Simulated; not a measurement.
# Magnetic order in a calculation of Cr₂CdS₄

Cr₂CdS₄ in the cubic space group Fd3̄m. Collinear spins, PBEsol+U. Arrows show the moments; their direction in space is only a way to draw them. Other atoms are drawn small. Thin lines mark a cell that repeats in the calculation.

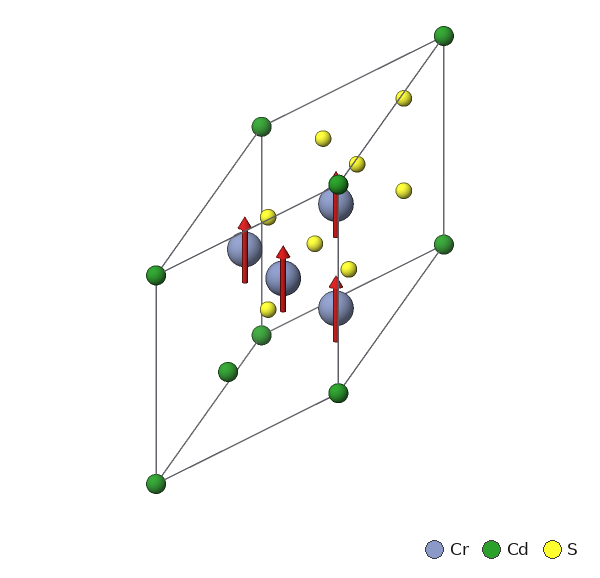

The Cr atoms carry 2.95 μB each, as the program attributes them to the atoms. Weaker moments, up to 0.15 μB on S, have no arrow. All Cr moments point the same way: the order is ferromagnetic. One run doesn't tell whether another order has a lower energy.

Measured cost: 16 s on 4 threads of Arm Neoverse V2, shared host (SCF, PBEsol+U, spin-polarised, Cr2CdS4, 14 atoms, k-mesh 6×6×6, cutoff 420 eV).
